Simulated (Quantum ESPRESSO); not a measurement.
# X-ray absorption near the P K edge of MoP, by direction of the field

MoP (space group P6̄m2, No. 187); a = 3.223 Å and c = 3.191 Å. Nearest to the absorbing atom are six Mo at 2.45 Å. Quantum ESPRESSO's XSpectra gave the spectrum, with PBE and dipole transitions into the empty bands. One of the 12 atoms of the repeated cell carries a core hole, and the excited electron sits in the lowest empty state. The lines are broadened by a Lorentzian of 0.4 eV half width that widens to 1.75 eV at 25 eV.

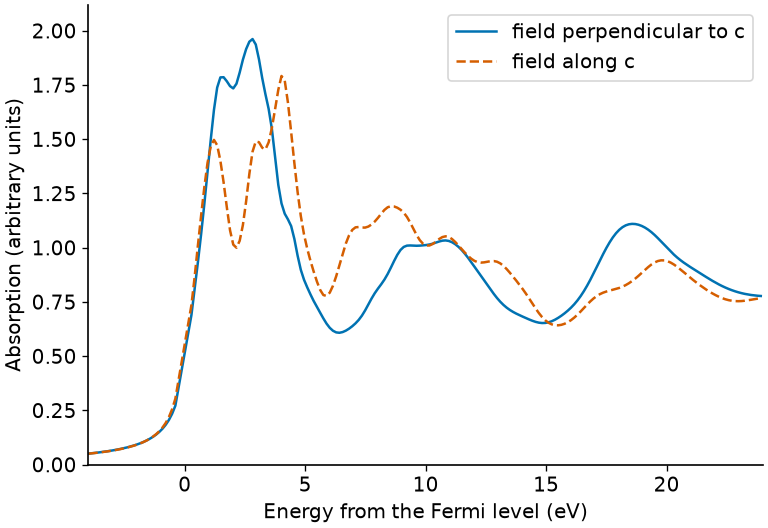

The highest maximum belongs to the field perpendicular to c, at 2.8 eV; the curve for the field along c peaks at 4.1 eV with 91 % of that height. At a K edge the field picks out the empty p states that point along it, so the difference shows how these are oriented. The holes repeat every 5.6 Å, close enough that they may still act on each other.

Unless a measurement is named, the values are calculated.

Run times and hardware (PBE, MoP, cutoff 49 Ry), all on 4 MPI ranks of Intel Xeon Platinum 8488C (Sapphire Rapids), shared host:

| program | run | atoms | k-mesh | core hole | wall time |
| --- | --- | --- | --- | --- | --- |
| Quantum ESPRESSO's pw.x | SCF | 2 | 10×10×8 | – | 5.7 s |
| Quantum ESPRESSO's pw.x | SCF | 12 | 5×5×4 | XCH | 46 s |
| Quantum ESPRESSO's xspectra.x | absorption spectrum | 12 | 6×6×5 | XCH | 4.8 min |

Each time is that of one step. Some steps read the files of earlier runs, which need not all be listed here.

[This study's Quantum ESPRESSO runs used version 7.5.]
